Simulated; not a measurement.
Si₃SnMo₂

Input file:

```
crystal:
  lattice:
    - [3.3150919081, -3.3150919081, 0.0]
    - [-3.3150919081, -3.3150919081, 0.0]
    - [0.0, 0.0, -8.194063575]
  atoms:
    - { symbol: Sn, position: [0.0, 0.5, 0.1632988169] }
    - { symbol: Si, position: [0.5, 0.5, 0.6632988169] }
    - { symbol: Si, position: [0.5, 1.0, 0.1632988169] }
    - { symbol: Si, position: [0.0, 1.0, 0.6632988169] }
    - { symbol: Si, position: [0.0, 0.5, 0.8367011831] }
    - { symbol: Si, position: [0.5, 0.5, 0.3367011831] }
    - { symbol: Sn, position: [0.5, 1.0, 0.8367011831] }
    - { symbol: Si, position: [0.0, 1.0, 0.3367011831] }
    - { symbol: Mo, position: [0.0, 0.0, 0.0] }
    - { symbol: Mo, position: [0.5, 0.0, 0.5] }
    - { symbol: Mo, position: [0.5, 0.5, 0.0] }
    - { symbol: Mo, position: [0.0, 0.5, 0.5] }
basis:
  ecutwfc: 420
kpoints:
  mp_grid: { grid: [8, 8, 4] }
hamiltonian:
  xc: pbe
scf:
  occupations: { method: gaussian, width: 0.1 }
output:
  forces: true
  stress: true
  eigenvalues: true
  write_density: true
  write_potential: true
  elf: true
  volumetric_format: npy
relax:
  adjacent_minimum: "off"
  f_tol: 0.015
  max_steps: 60
  cell: { stress_tol: 0.15 }
```

Command:

```sh
dft run input.yaml --threads 2 --pin off --max-ram 5120MiB --backend cpu --events-out ev --progress --plain --runs-dir out
```

Below, planes, directions and counts refer to the conventional cell (a = 4.70 Å, b = 4.70 Å, c = 8.23 Å, α = 90.00°, β = 90.00°, γ = 90.00°).

The fields are those of the run's last geometry, not of the input's.

Space group P4/nmm; computed without spin polarisation.

Theory: DFT PBE, scalar-relativistic, plane waves, PAW.

The density is the valence pseudo-density of a PAW calculation; it isn't the true density close to the nuclei.

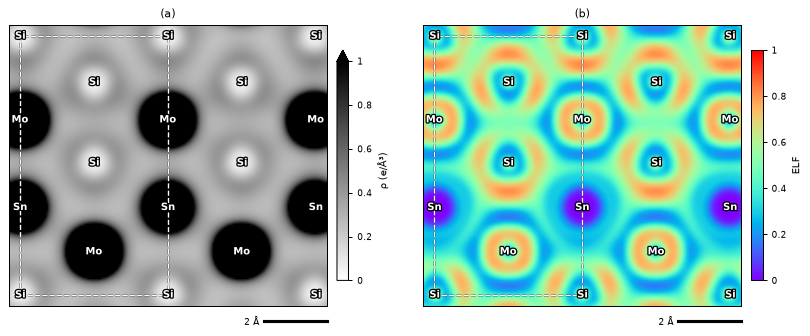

Figure 1. (a) valence electron density; (b) ELF on the (010) plane of the conventional cell.

Q: Read the bonding off the picture.

A: The section cuts through Si, Sn and Mo sites.
Si–Si (2.56 Å): ρ at the midpoint is about 0.33 e/Å³; the ELF peaks at about 0.55 in the valence shell of Si, 1.0 Å from its nucleus, and is about 0.50 at the midpoint.
Si–Mo (2.67 Å): the density is about 0.37 e/Å³ at the midpoint; the ELF peaks at about 0.80 in the valence shell of Si, 0.9 Å from its nucleus, and is about 0.40 at the midpoint.
Sn–Mo (2.74 Å): ρ at the midpoint is about 0.36 e/Å³; the ELF is about 0.35 at the midpoint.
Si–Sn (2.78 Å): the density is about 0.29 e/Å³ at the midpoint; the ELF peaks at about 0.50 in the valence shell of Si, 0.9 Å from its nucleus, and drops to about 0.25 between the two atoms; no localised pair shows between them.
Si–Mo (2.72 Å): ρ at the midpoint is about 0.35 e/Å³; the ELF peaks at about 0.75 in the valence shell of Si, 0.9 Å from its nucleus, and is about 0.45 at the midpoint.
Between the atoms the lowest density in this plane is 0.25 e/Å³.
The features right at Mo lie inside the PAW spheres, where the map follows smoothed inner orbitals and isn't to be read closely.

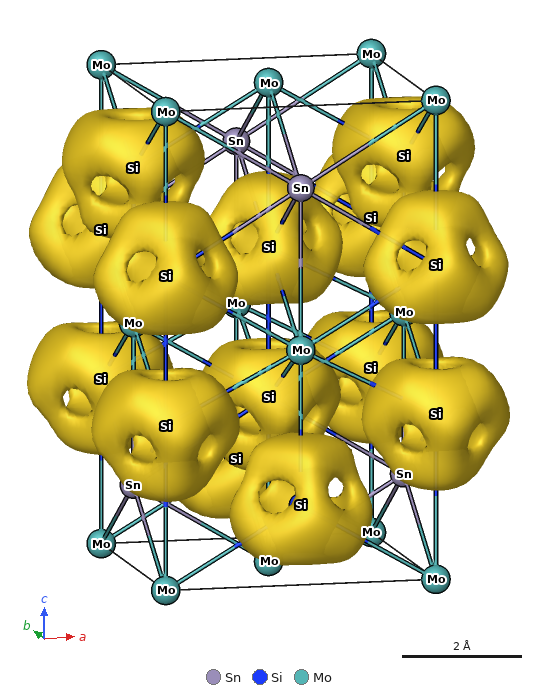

Figure 2. Isosurface of the electron localisation function at 0.6 (yellow), seen slightly off an axis. Core shells and regions of very low density are left out. Sticks mark near contacts.

Q: Identify the bonds, lone pairs and shells in this picture.

A: The ELF exceeds this value in six regions wrapped around Si (the valence shell of each), counted in one cell of 12 atoms. Any copies at cell faces, edges or corners count once. Profiles from the grid: Si–Mo (2.64 Å): the ELF peaks at about 0.75 in the valence shell of Si, 0.9 Å from its nucleus, and is about 0.45 at the midpoint.

Q: Does the calculation make it a metal, or give it a gap?

A: It is metallic or semimetallic at this level of theory: no gap opens.

The PBE cell relaxation behind this (12 atoms in its input) took 1.7 min of wall time on 2 threads of virtual AMD Turin (Zen 5), with a peak memory of 0.81 GiB. The host was shared, and the program was a development build.
